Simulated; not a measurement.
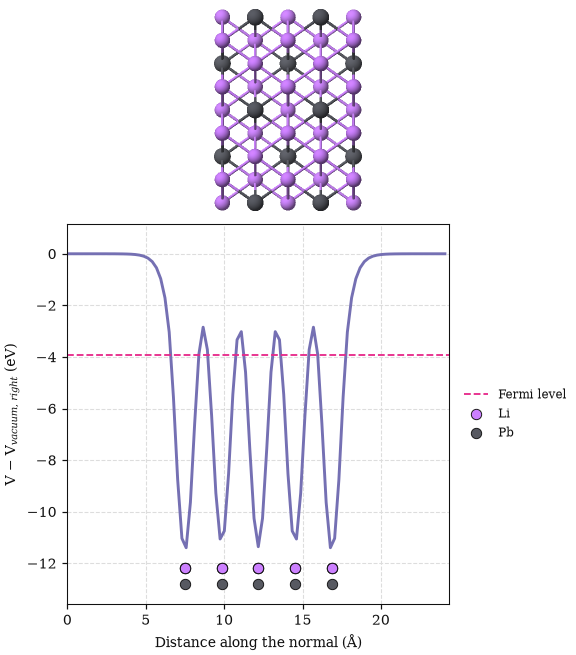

Plane-averaged electrostatic potential energy of an electron across the slab; circles at the bottom mark the heights of the atoms. The structure is drawn too.

Calculation on a (110) slab cut from Li$_{3}$Pb (Fm-3m), ended by Li₃Pb planes, 20 atoms in the cell.

Computed with an electronic-structure code: DFT PBEsol, scalar-relativistic, plane waves, PAW, no spin polarisation, 12×7×1 k mesh, 420 eV cutoff, Gaussian smearing of 0.1 eV.

**What is the work function?**

The work function is 3.93 eV, the same on both faces. The two vacuum levels agree, so the slab has no net dipole along its normal.

**How thick are slab and vacuum?**

The outermost atoms are 9.4 Å apart, which leaves 15.0 Å of vacuum in a cell 24.4 Å high.

Spin-orbit coupling is left out, which matters for Pb.

Cost: the PBEsol single point behind this (20 atoms in its input) took 27 s of wall time on 4 threads of Intel Xeon Platinum 8488C (Sapphire Rapids), with a peak memory of 2.2 GiB. The host was shared, so the time is rough. The program was a development build.
